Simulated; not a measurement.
# Relaxation around a Br vacancy in SrBr₂

A Br vacancy in SrBr₂, a crystal with space group Pnma: neutral, in a supercell of 47 atoms whose total spin moment was set to 1 μB. The atoms were relaxed with PBEsol.

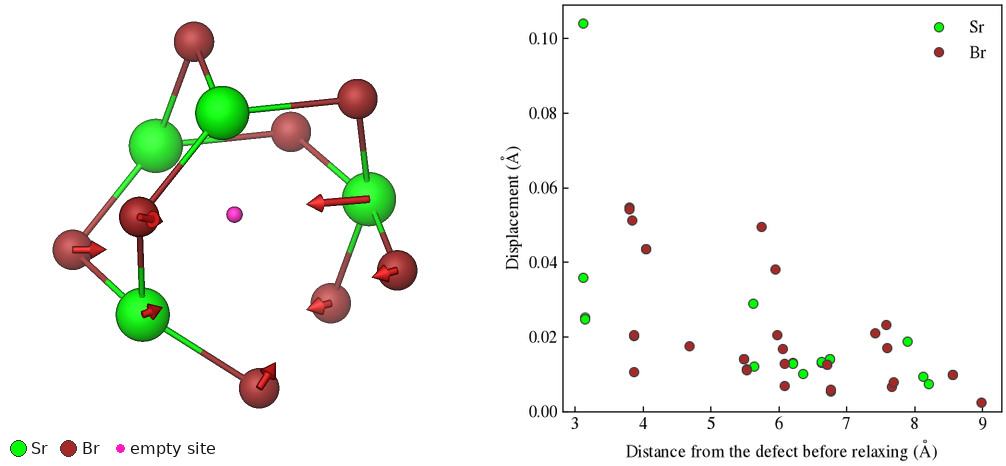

Left: the surroundings of the defect before relaxing, with arrows 14 times as long as the displacements. Right: how far each atom moves.

The nearest neighbours of the empty site are four Sr. Their distance from it shrinks from 3.13 to 3.09 Å on average. The largest displacement is 0.10 Å; beyond 4.7 Å, half the shortest distance between a defect and its periodic image, no atom moves by more than 0.05 Å.

Cost of the run (relaxation of atoms, PBEsol, spin-polarised, Sr16Br31, 47 atoms, k-mesh 1×1×1, cutoff 420 eV): 2.4 min of wall time on 4 threads of Arm Neoverse V2, shared host.
